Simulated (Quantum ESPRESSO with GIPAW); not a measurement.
# YH₃O₃: ⁸⁹Y shift tensor and powder pattern

YH₃O₃, hexagonal, space group P6₃/m (No. 176). The magnetic shielding tensors come from a GIPAW calculation (PBEsol, Quantum ESPRESSO), after the atoms had been relaxed with PBEsol-D3(BJ) in the given cell. The plot shows what the Y site would give in a powder that doesn't spin, from the shielding tensor alone; couplings to other nuclei are left out, and 2.3 ppm of broadening is added. No reference line is used, so all values count from the isotropic shift.

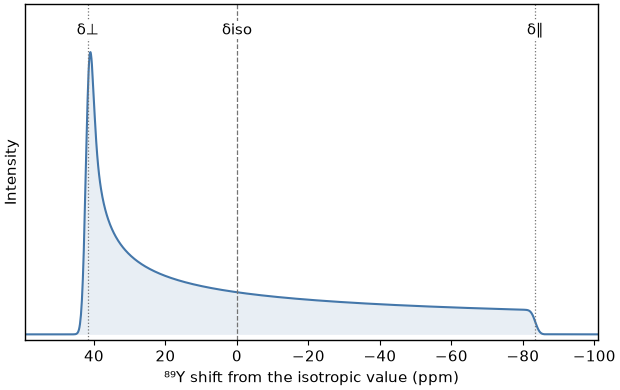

Each Y atom has nine O at 2.41 to 2.44 Å. Two of the three principal shifts coincide, so the pattern has one high edge at δ⊥ = 41.8 ppm, where the field lies across the unique axis, and runs out at δ∥ = −83.5 ppm, where it lies along it. Far more crystallites have the axis across the field than along it, which is why the edge at δ⊥ is the high one. The span is 125.3 ppm. Fast spinning at the magic angle would gather all this into one line at zero, the mean of the three.

Wall times in the study that this comes from, which may hold more runs than are used here (PBEsol, YH3O3, 14 atoms, k-mesh 3×3×4, cutoff 55 Ry), all on 4 MPI ranks of Arm Neoverse V2, shared host:

| program | run | wall time |
| --- | --- | --- |
| Quantum ESPRESSO's pw.x | SCF | 54 s |
| Quantum ESPRESSO's gipaw.x | NMR shieldings | 4.8 min |

Each time is that of one step. Some steps read the files of earlier runs, which need not all be listed here.

[This study's Quantum ESPRESSO runs used a patched development version (8.0dev).]
